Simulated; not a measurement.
# Relaxation around a Li interstitial in Li₂CdCl₄

A Li interstitial in Li₂CdCl₄, a crystal with space group Imma: neutral, in a supercell of 57 atoms whose total spin moment was set to 1 μB. The atoms were relaxed with PBEsol.

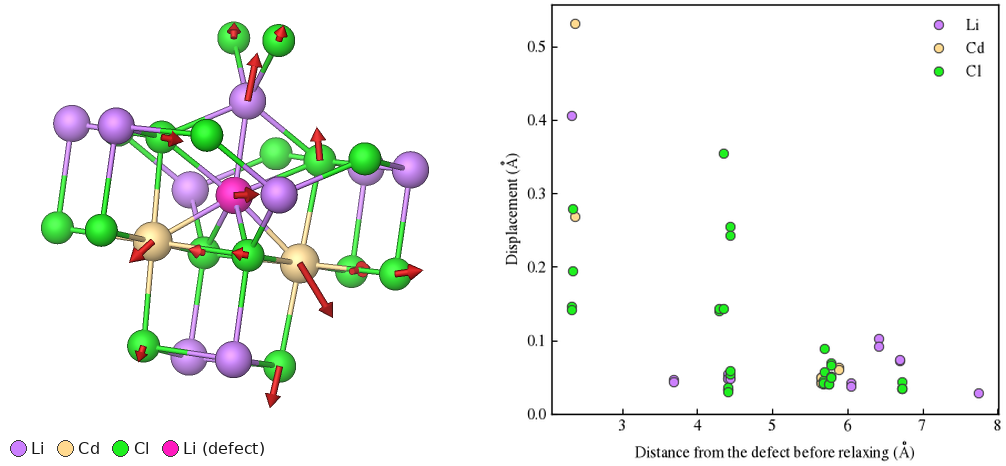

Left: the surroundings of the defect before relaxing, with arrows 3 times as long as the displacements. Right: how far each other atom moves.

The nearest neighbours of the Li atom are four Cl, one Li and two Cd. Some of them move toward it and others away: Cl from 2.33–2.35 Å to 2.24–2.37 Å; Li from 2.33 Å to 2.71 Å; Cd from 2.37 Å to 2.75–2.83 Å. Li itself leaves the site's centre by 0.22 Å. The largest displacement of another atom is 0.53 Å; beyond 5.3 Å, half the shortest distance between a defect and its periodic image, no atom moves by more than 0.11 Å.

Run time: 4.5 min on 4 threads of Arm Neoverse V2, shared host (relaxation of atoms, PBEsol, spin-polarised, Li17Cd8Cl32, 57 atoms, k-mesh 1×1×1, cutoff 420 eV).
